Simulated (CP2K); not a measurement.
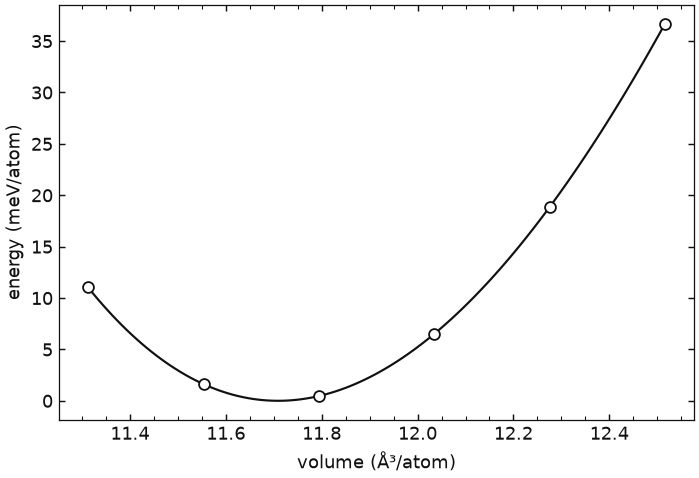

The figure shows the energy against volume for Cr₃As, space group Fm-3m (No. 225).

The given structure:
```
As Cr
1.0
     4.08323    0.00000    0.00000
     2.04162    3.53618    0.00000
     2.04162    1.17873    3.33394
As Cr
1 3
Direct
  0.00000 0.00000 0.00000
  0.50000 0.50000 0.50000
  0.75000 0.75000 0.75000
  0.25000 0.25000 0.25000
```

Calculation (CP2K 2026.2): DFT in Gaussian orbitals with a plane-wave density, collinear spins; energies at scaled volumes of the given cell, shape and fractions fixed, counted from the fit's minimum, third-order Birch-Murnaghan fit. Level: PBEsol, collinear spin.

k mesh 8×8×8; occupations Fermi–Dirac; smearing width 0.05 eV; potentials GTH PBE with UZH TZVP basis (short range sets on d metals); density cutoff 6803 eV; program settings ngrids 5, basis sets As TZVP-MOLOPT-PBE-GTH-q5, basis sets Cr TZVP-MOLOPT-SR-GTH-q14, cutoff ry 500 Ry, rel cutoff ry 60 Ry.

From this curve and the settings, what does the calculation give for the pressure at the same points?

The pressure falls from 9.06 GPa at volume 11.31 Å³/atom to −13.60 GPa at 12.52 Å³/atom, and changes sign near 11.71 Å³/atom.

| volume (Å³/atom) | pressure (GPa) |
| --- | --- |
| 11.31 | 9.06 |
| 11.55 | 3.34 |
| 11.79 | −1.73 |
| 12.03 | −6.21 |
| 12.28 | −10.11 |
| 12.52 | −13.60 |

Timing: the PBEsol equation of state behind this (4 atoms in its input) took 39 min of wall time on 3 threads of Arm Neoverse V1. The host was shared with other jobs.
